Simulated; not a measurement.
# Cu₂O: band edges and thermopower

Cuprite (Cu₂O) in the cubic space group Pn3̄m, a = 4.260 Å. The bands were computed in the unnamed code with PBE on 10 × 10 × 10 k-points. The curves assume rigid bands and one relaxation time τ for all carriers. The cell is the measured one.

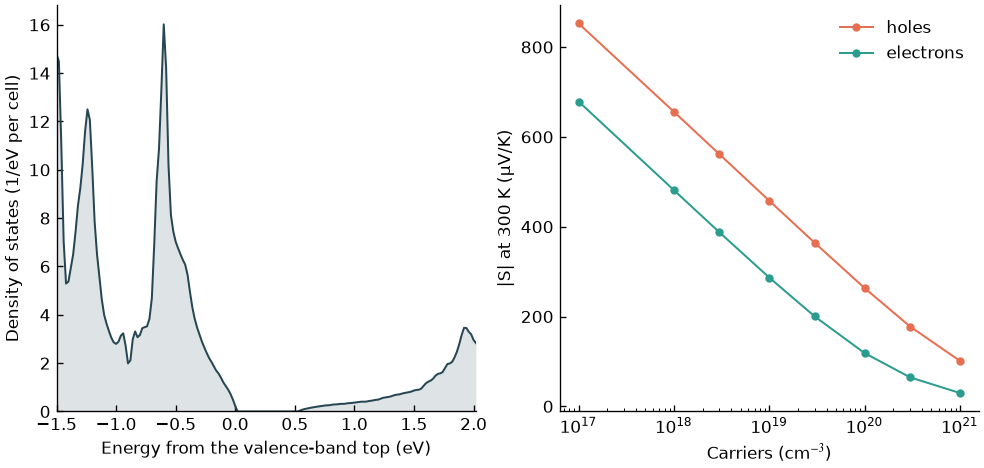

The computed gap is 0.53 eV; gaps from PBE are as a rule too small. Within 0.3 eV of the edges of the gap the cell has 0.50 states below and 0.056 above, both spins counted. Where an edge holds more states, the same number of carriers leaves the Fermi level further out of the band, so |S| is larger for holes: 263 against 119 µV/K for electrons at 10²⁰ cm⁻³. The gap of these bands, 0.53 eV, lies far below the measured one of about 2.17 eV, so the shape of the band edges is in doubt too.

Measured cost of this study's runs, whether or not they are used above (unnamed code, PBE, Cu2O, 6 atoms, k-mesh 8×8×8, cutoff 420 eV), all on 4 threads of Arm Neoverse V1, shared host:

| run | dense mesh | wall time |
| --- | --- | --- |
| SCF | – | 2.7 s |
| SCF, dense-mesh levels and bands, from a saved state | 10×10×10 | 5.2 s |
| SCF and states at listed k-points, from a saved state | – | 8.2 s |
